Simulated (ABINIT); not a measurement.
# Bands of RbBH₄ along high-symmetry lines

RbBH₄ in the cubic space group F4̄3m; a = 6.906 Å. The plot shows bands computed with PBEsol in ABINIT (a plane-wave cutoff of 925 eV). Dots are the computed points. Zero is the top of the valence band.

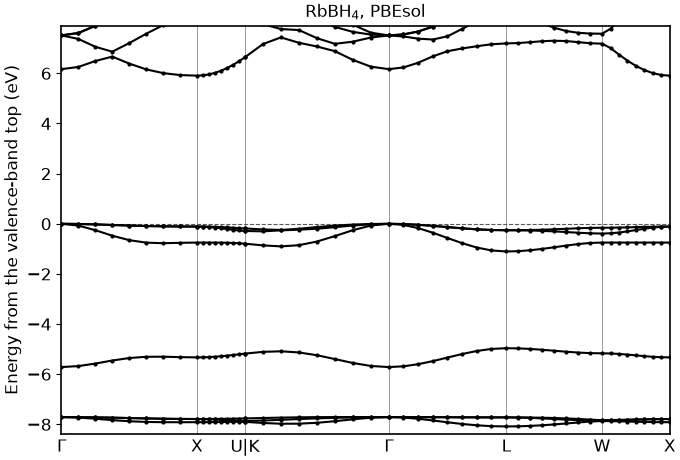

**Where on the path is the highest filled state?** At Γ.

**Where does the lowest empty state lie?** At X.

**Is the gap on this path direct, and how large is it?** Indirect, 5.91 eV; the smallest vertical gap is 6.02 eV.

Gaps from PBEsol tend to fall short of measured ones, often by a third or more. The structure is taken as given: this run doesn't tell whether it is the form that the compound takes at room conditions.

Measured cost of this study's runs, whether or not they are used above (ABINIT, PBEsol, RbBH4, 6 atoms, cutoff 34 Ha), all on 4 MPI ranks of Arm Neoverse N1, shared host:

| run | k-mesh | wall time |
| --- | --- | --- |
| SCF | 6×6×6 | 28 s |
| bands | – | 36 s |

Each time is that of one step. Some steps read the files of earlier runs, which need not all be listed here.
